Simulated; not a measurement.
# TaC: electron–phonon coupling and the meshes behind it

TaC in the cubic space group Fm3̄m; a = 4.476 Å. Computed with PBE. λ is the coupling constant of electrons and phonons, and the mesh of the coupling is the one on which the scattering of electrons was summed.

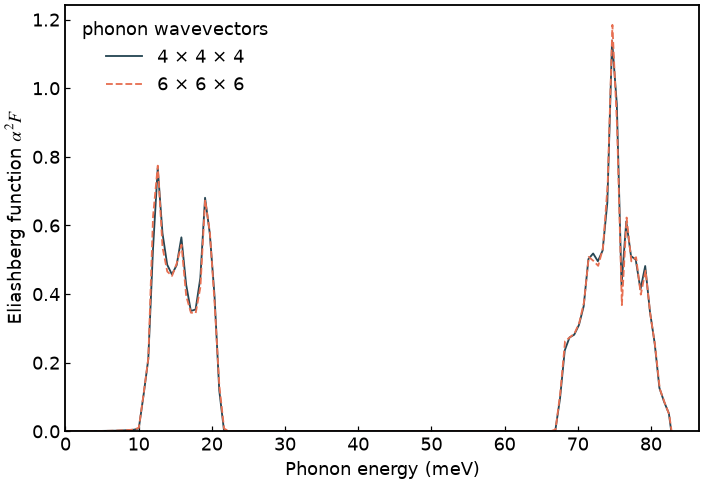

| phonon wavevectors | k-points | mesh of the coupling | λ | resistivity at 300 K (μΩ cm) |
| --- | --- | --- | --- | --- |
| 4 × 4 × 4 | 20 × 20 × 20 | 28 × 28 × 28 | 0.816 | 16.9 |
| 6 × 6 × 6 | 24 × 24 × 24 | 40 × 40 × 40 | 0.815 | 16.9 |

From the coarser to the finer set of meshes λ goes from 0.816 to 0.815, a change of 0.2 %. The meshes of electrons and phonons grow together, so the change belongs to both. Halving the mesh of the coupling within the last run changes λ by 2 %, so it is settled no better than that. How far the last value still is from that of endlessly fine meshes can't be read off these runs.

Spin–orbit coupling is left out; with Ta in the crystal it can change these values noticeably.

What the underlying runs cost (DFPT phonons and electron-phonon coupling, PBE, TaC, 2 atoms, cutoff 420 eV), all on 1 × NVIDIA GB200 (shared by up to 2 runs) with 16 threads of Arm Neoverse V2, shared host:

| k-mesh | q-mesh | dense mesh | wall time |
| --- | --- | --- | --- |
| 20×20×20 | 4×4×4 | 28×28×28 | 48 s |
| 24×24×24 | 6×6×6 | 40×40×40 | 3.2 min |
